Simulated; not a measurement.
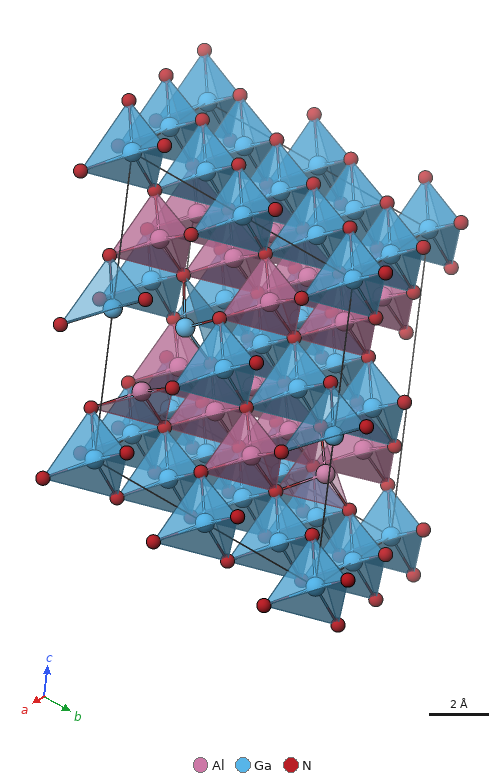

Fig. 1: The structure as given in the input (polyhedral view of the cell of the calculation, seen slightly off an axis; polyhedra are completed across the faces of the cell). An atom can appear more than once, as a periodic image.

# Run report: Al16Ga16N31 (charge +2), single-point calculation (part 1 of 3)

- system: Al16Ga16N31 (defect cell, 63 atoms in the cell, total charge +2)
- method: DFT PBE, scalar-relativistic, plane waves, PAW, spin-polarised

The structure derives from a Materials Project entry.

Log:
```
Engine: dft, aarch64-unknown-linux-gnu
Pseudopotentials: kind: paw
Pseudopotential: Al, paw, valence charge 3, recommended cutoff 420 eV (normal), Al.paw
Pseudopotential: Ga, paw, valence charge 13, recommended cutoff 420 eV (normal), Ga.paw
Pseudopotential: N, paw, valence charge 5, recommended cutoff 420 eV (normal), N.paw
Functional definition: PBE
  parameter kappa = 0.804
  parameter beta = 0.06672455060314922
  exchange = pbe_x(kappa = kappa, mu = beta*pi^2/3)
  correlation = pbe_c(beta = beta)
Crystal: 63 atoms, lattice volume = 698.266 Å³
Basis set: ecut = 420 eV, 13609 PW (Γ), exchange–correlation on 120×120×150 points (8 copies of the dense FFT grid, shifted against one another)
Bands: 268, of which v1, the nominal top of the filled ones, is band 205 counted from 1 (204 counted from 0)
Symmetry: 1 space group operations
Space group: P1 (ITA 1), of the structure as read, at distance tolerance 8.9e-5 Å
Magnetic group: BNS 1.1 (UNI 1), of the structure as read, at distance tolerance 8.9e-5 Å
k-points: 8
Non-local potential: Al, projectors of the file, l = 0: 2, l = 1: 2, l = 2: 1
Non-local potential: Ga, projectors of the file, l = 0: 2, l = 1: 2, l = 2: 3, l = 3: 1
Non-local potential: N, projectors of the file, l = 0: 2, l = 1: 2, l = 2: 1
PAW form: soft (Blöchl's): semilocal exchange-correlation on the pseudo side does not see the compensation charge
PAW one-centre angular grid: Al, 110 points (default); XC on 64 Gauss nodes
PAW one-centre angular grid: Ga, 590 points (default); XC on 64 Gauss nodes
PAW one-centre angular grid: N, 110 points (default); XC on 64 Gauss nodes
Initial density: superposition of atomic densities (chi_scale 0.1, normalization cell, long waves kept (reshape's long-wave potential 0.24 eV rms))
Starting moments: Σ|m| = 0.8 μB on 4 of 63 sites
Initial wavefunctions: pseudopotential atomic-orbital guess
Functional: x = pbe(κ = 0.804, μ = 0.2195149727645171), c = pbe(β = 0.06672455060314922)
SCF iter   1: F=—  HF=-81139.012220 eV  |F-HF|=—  |Δ(HF+E_count)|=         —  Δρ=6.57e-2 (↑6.43e-2 ↓6.57e-2)  dr2=1.19e2  dr2_m=1.70e-1  M=0.379 μB ∫|m|=0.395 μB  β_m=0.30  ethr=3.10e-3  ⟨swp⟩=5.4  Hψ=15875  notcnv=0  defer=354
preconditioner: auto → Kerker (q_TF=auto, 2.496 Å⁻¹)  [metal: Δε(μ)=0.007 eV  Ē_g=16.643 eV  σ=0.050 eV  W_gap=0.08  n_scr=186 (ndim 8)  ℏωp=28.4 eV  f_vac=0.000  D(μ)=10.54/eV (n_scr^D=60)]
spin=Collinear: Kerker preconditioning applied to the charge; magnetization (m = ρ↑ − ρ↓) channel mixes plain (no charge-response kernel on spin).
SCF iter   2: F=—  HF=-81116.340833 eV  |F-HF|=—  |Δ(HF+E_count)|=    2.27e1  Δρ=3.94e-2 (↑3.84e-2 ↓3.94e-2)  dr2=4.30e1  dr2_m=8.34e-2  M=0.266 μB ∫|m|=0.282 μB  β_m=0.30  ethr=3.10e-3  ⟨swp⟩=3.1  Hψ=8319  notcnv=0  defer=918
SCF iter   3: F=—  HF=-81104.972040 eV  |F-HF|=—  |Δ(HF+E_count)|=    1.14e1  Δρ=1.70e-2 (↑1.65e-2 ↓1.70e-2)  dr2=4.92e0  dr2_m=4.43e-2  M=0.061 μB ∫|m|=0.100 μB  β_m=0.30  ethr=3.10e-3  ⟨swp⟩=4.6  Hψ=9008  notcnv=0  defer=929
SCF iter   4: F=—  HF=-81104.054524 eV  |F-HF|=—  |Δ(HF+E_count)|=   9.18e-1  Δρ=5.22e-3 (↑5.16e-3 ↓5.22e-3)  dr2=7.99e-1  dr2_m=2.19e-2  M=0.062 μB ∫|m|=0.088 μB  β_m=0.30  ethr=1.20e-3  ⟨swp⟩=2.6  Hψ=5687  notcnv=0  defer=934
SCF iter   5: F=—  HF=-81104.093706 eV  |F-HF|=—  |Δ(HF+E_count)|=   3.92e-2  Δρ=3.92e-3 (↑3.92e-3 ↓3.53e-3)  dr2=2.08e-1  dr2_m=1.09e-2  M=0.049 μB ∫|m|=0.070 μB  β_m=0.30  ethr=1.95e-4  ⟨swp⟩=3.0  Hψ=6702  notcnv=0  defer=934
SCF iter   6: F=—  HF=-81104.126044 eV  |F-HF|=—  |Δ(HF+E_count)|=   3.23e-2  Δρ=1.47e-3 (↑1.44e-3 ↓1.47e-3)  dr2=4.45e-2  dr2_m=5.44e-3  M=0.039 μB ∫|m|=0.056 μB  β_m=0.30  ethr=5.09e-5  ⟨swp⟩=2.9  Hψ=6684  notcnv=0  defer=934
Mixer restart at iter 6: flushing history
spin-set hold released at iteration 6 (site moments contracting): the magnetisation degrees of freedom join the quasi-Newton model from the next iteration; the mixer history was flushed
SCF iter   7: F=—  HF=-81104.121536 eV  |F-HF|=—  |Δ(HF+E_count)|=   4.51e-3  Δρ=9.49e-4 (↑8.87e-4 ↓9.49e-4)  dr2=2.39e-2  dr2_m=2.72e-3  M=0.034 μB ∫|m|=0.047 μB  β_m=0.48  ethr=1.09e-5  ⟨swp⟩=3.0  Hψ=6801  notcnv=0  defer=934
SCF iter   8: F=—  HF=-81104.123594 eV  |F-HF|=—  |Δ(HF+E_count)|=   2.06e-3  Δρ=3.79e-4 (↑3.20e-4 ↓3.79e-4)  dr2=9.22e-3  dr2_m=2.46e-4  M=0.019 μB ∫|m|=0.027 μB  β_m=0.62  ethr=5.84e-6  ⟨swp⟩=2.2  Hψ=4633  notcnv=0  defer=934
SCF iter   9: F=—  HF=-81104.124182 eV  |F-HF|=—  |Δ(HF+E_count)|=   5.88e-4  Δρ=1.44e-4 (↑1.44e-4 ↓1.25e-4)  dr2=2.69e-3  dr2_m=1.91e-5  M=0.005 μB ∫|m|=0.009 μB  β_m=0.69  ethr=2.25e-6  ⟨swp⟩=2.1  Hψ=4572  notcnv=0  defer=934
SCF iter  10: F=—  HF=-81104.123906 eV  |F-HF|=—  |Δ(HF+E_count)|=   2.76e-4  Δρ=7.68e-5 (↑7.68e-5 ↓7.05e-5)  dr2=5.85e-4  dr2_m=1.52e-5  M=-0.000 μB ∫|m|=0.004 μB  β_m=0.80  ethr=6.57e-7  ⟨swp⟩=2.2  Hψ=4791  notcnv=0  defer=934
SCF iter  11: F=—  HF=-81104.123812 eV  |F-HF|=—  |Δ(HF+E_count)|=   9.42e-5  Δρ=3.24e-5 (↑3.21e-5 ↓3.24e-5)  dr2=1.01e-4  dr2_m=3.07e-7  M=-0.001 μB ∫|m|=0.002 μB  β_m=0.90  ethr=1.43e-7  ⟨swp⟩=2.0  Hψ=4804  notcnv=0  defer=934
SCF iter  12: F=—  HF=-81104.123806 eV  |F-HF|=—  |Δ(HF+E_count)|=   5.61e-6  Δρ=2.38e-5 (↑2.23e-5 ↓2.38e-5)  dr2=3.22e-5  dr2_m=4.70e-8  M=-0.001 μB ∫|m|=0.001 μB  β_m=0.85  ethr=2.46e-8  ⟨swp⟩=2.0  Hψ=5850  notcnv=0  defer=934
SCF iter  13: F=—  HF=-81104.124000 eV  |F-HF|=—  |Δ(HF+E_count)|=   1.94e-4  Δρ=8.46e-6 (↑8.46e-6 ↓8.22e-6)  dr2=2.61e-6  dr2_m=1.90e-8  M=-0.000 μB ∫|m|=0.001 μB  β_m=0.86  ethr=7.88e-9  ⟨swp⟩=2.0  Hψ=6508  notcnv=0  defer=934
SCF iter  14: F=—  HF=-81104.124000 eV  |F-HF|=—  |Δ(HF+E_count)|=   2.94e-7  Δρ=4.82e-6 (↑4.82e-6 ↓4.18e-6)  dr2=9.10e-7  dr2_m=5.26e-9  M=-0.000 μB ∫|m|=0.000 μB  β_m=0.79  ethr=6.39e-10  ⟨swp⟩=2.0  Hψ=6615  notcnv=0  defer=934
SCF iter  15: F=—  HF=-81104.124000 eV  |F-HF|=—  |Δ(HF+E_count)|=   1.90e-7  Δρ=2.21e-6 (↑2.13e-6 ↓2.21e-6)  dr2=2.54e-7  dr2_m=1.78e-9  M=-0.000 μB ∫|m|=0.000 μB  β_m=0.73  ethr=2.22e-10  ⟨swp⟩=2.0  Hψ=6573  notcnv=0  defer=934
SCF iter  16: F=-81104.123999 eV  HF=-81104.123999 eV  |F-HF|=7.84e-8  |Δ(HF+E_count)|=   5.49e-8  Δρ=9.56e-7 (↑8.96e-7 ↓9.56e-7)  dr2=9.57e-8  dr2_m=1.77e-10  M=-0.000 μB ∫|m|=0.000 μB  ethr=2.44e-11  ⟨swp⟩=16.1  Hψ=25356  notcnv=0
SCF 1 converged in 16 iterations: F = -81104.123999 eV  dr2 = 9.57e-8
  greatest PAW one-centre occupation: 0.995 electrons in one spin orbital (limit 2), on the Ga atom at site 24 (counted from 0), in its partial waves of l = 2
```

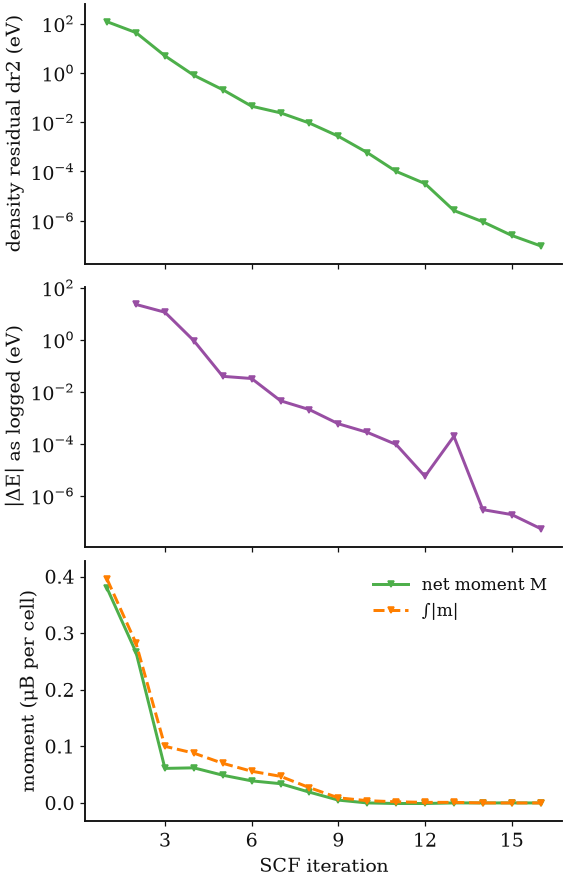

Fig. 2: Convergence of the self-consistent field: density residual dr2, size of the energy change and magnetic moment against the SCF iteration. The residual falls at every step. The net moment goes from 0.4 to 0.0 μB per cell, and ∫|m| falls to zero.

```
WARN: the starting moments were not kept: the SCF closed with an absolute magnetisation of 4.5e-5 μB, where they sum to 0.8 μB in size (4 sites). That is at most 0.1 of that sum. Measured as dr2_m measures the in/out step, that magnetisation stands 4.6e-11 eV from none, at or under the dr2_threshold of 1.0e-7 eV: it is no larger than a step whose dr2_m would equal this threshold. The system may hold no moment; this SCF shows only that its start led to no more than that. To try another start: raise the starting moments (crystal.atoms[].spin, magnetization.per_species, magnetization.initial_magnetization, or on a non-collinear deck that types none of these the spinor_matrix: blocks that start its atoms; where the total moment is fixed, keep their sum and leave initial_magnetization as it is; typed ones take the place of any that the run laid by itself, positive ones on a crystal's lanthanoids without a Hubbard term where scf.initial_density.shell_occupations: [] is typed) or, if the notice of its spin-set hold's release reads "site moments contracting" or "site moments show no strong build", lengthen the hold (scf.mixing.spin_hold: { on: { confirm: 4 } }). Each may lead to a state that holds a moment. A second SCF, from the converged charge density, with the starting moments and any scf.initial_density.shell_occupations laid on it anew, would have followed, and was not run: the deck does not ask for one (magnetization.retry_lost_moments is false, the default). To let it run, set magnetization.retry_lost_moments: true and run the deck again, where that key's refused combinations let it; where memory then withholds it, that run's warning says so.
SCF converged after 16 iterations
Magnetization: -0.0000 μB (204.5000 up, 204.5000 down)
Absolute magnetization: 0.0000 μB (∫|ρ↑−ρ↓|, with the PAW one-centre terms)
Spin contamination: 0.0000 ħ² per cell (⟨S²⟩ above its minimum at these occupations)
Per-site moments (μB) at R_I (Å): [(4.460049649951529e-7, 0.7730408252564411), (2.8345650438091703e-8, 0.7791859731236541), (2.5541226608261754e-8, 0.7798613168506351), (4.451987105594777e-8, 0.7754721706437698), (2.5265294404519622e-8, 0.7795093285610672), (4.491744996502297e-8, 0.7760325778653161), (2.5513265386718762e-8, 0.7796091133253442), (4.575231507536415e-8, 0.7759816399522697), (2.2031164676475617e-8, 0.7792325917569767), (4.442499597897792e-7, 0.7728125958014485), (2.85669848039102e-8, 0.7792758613222822), (8.909481147250237e-9, 0.7800284131310085), (2.2061678459690378e-8, 0.7792233567569733), (8.768271196398024e-9, 0.7800817602552368), (4.400582128421861e-8, 0.775648050385502), (2.545575982584334e-8, 0.7797759615692391), (2.832087253366584e-8, 0.8031129737265579), (-7.965851915117216e-10, 0.8127392015018142), (3.583672234902208e-8, 0.8034314892775731), (4.409590706136507e-8, 0.803313248074431), (-1.1686736171838308e-9, 0.8124279783726899), (7.050993669598587e-9, 0.803699701778228), (3.5411796377964055e-8, 0.8037549352683631), (2.809744694979454e-8, 0.8035221323168666), (-3.0825258599862877e-9, 0.7959718600111997), (4.436206269539685e-8, 0.8032546394070494), (3.552277402445636e-8, 0.803832949348148), (2.869875880355738e-8, 0.8033740446052641), (3.603355518464957e-8, 0.8034264963957599), (7.914320897834112e-9, 0.8037437680523288), (2.8003508601573767e-8, 0.8031401140164418), (-4.022145586357515e-9, 0.7960265051609691), (-8.395218914900959e-7, 0.7792983243970647), (-1.2155412719019954e-7, 0.7754721706437698), (-2.0626255389676333e-7, 0.7802038546926822), (-9.9513927885362e-7, 0.778971242685542), (-1.1746511686635815e-6, 0.783864106632172), (-9.903365465788397e-7, 0.7791624478570501), (-2.1544256328269233e-7, 0.7801931876894962), (2.4593096427916473e-7, 0.7808110481161044), (-1.561589066305615e-6, 0.7730408252564411), (-8.467553895194555e-7, 0.7793506248371139), (-1.5606360260803624e-6, 0.7728125958014485), (3.997525844584651e-7, 0.7797928446194793), (7.080222836830012e-7, 0.7800284131310085), (-1.1574789509752534e-6, 0.7838570020308167), (-1.0106952148407753e-7, 0.775648050385502), (-6.969269212916146e-7, 0.7792758613222822), (-6.775749268193246e-7, 0.7800292569355629), (-3.2808391932540733e-7, 0.7810540423160071), (-1.357919372623585e-6, 0.779121490166039), (-1.344616538141921e-6, 0.7808965766896558), (-4.462700011691951e-7, 0.7792325917569767), (-1.3731008699094204e-6, 0.7786872249859396), (-7.100995723927419e-7, 0.7791859731236541), (-6.879152483826531e-7, 0.7800186201929135), (-3.5907435336390554e-7, 0.7810236163152239), (-4.459457174601199e-7, 0.7792233567569733), (-3.449539442361644e-7, 0.7809644148593313), (-1.3290492103038427e-6, 0.7810308536991015), (-3.224341681133817e-7, 0.7809311497934037), (-4.2313980141986564e-7, 0.7792428817369397), (-4.2179317656546146e-7, 0.7792639289316504)]
Free energy (F): -81104.123999 eV
Harris-Foulkes:  -81104.123999 eV  (|F-HF|=7.84e-8)
Internal energy: -81104.103960 eV  (E = F + TS)
E sigma→0 (E₀):  -81104.113979 eV
Entropy (-TS):   -0.020040 eV (-0.318 meV/atom)
Fermi energy:    8.160121 eV
--- Per-component energies (eV) ---
  E_band       = -39.824596
  E_kinetic    = 6330.850794
  E_local      = -39471.639824  (includes V_loc(G=0)·N_el)
  E_nonlocal   = 8424.382555
  E_hartree    = 17892.066983
  E_xc         = -3605.140882
  E_vxc        = -3764.658210  (∫ρ·V_xc dr)
  E_paw        = -43314.539445  (= ΣΔE_a)
  E_vpaw       = -7342.897146  (= ΣTr[D̂ρ^β])
  E_aug_tail   = 0.001899  (compensation charges beyond the density's cutoff)
  E_ewald      = -27360.086040
  E_smearing   = -0.020040  (= −TS)
  E_closure    = -0.000000  (closes the sum)
  E_deformation_potential = 34.967077  (in the stress; not in F)
  Σ components = -81104.123999   (vs F -81104.123999, Δ=0.00e0)
```

Timing: the run behind this (63 atoms in its input) needed 4.6 min of wall time on 8 threads of Arm Neoverse N1, with a peak memory of 7.2 GiB. Command: `dft run input.yaml --threads 8 --pin off --max-ram 16384MiB --backend cpu --events-out ev --progress --plain --runs-dir out`. The host was shared, so the time is rough. The program was a development build.
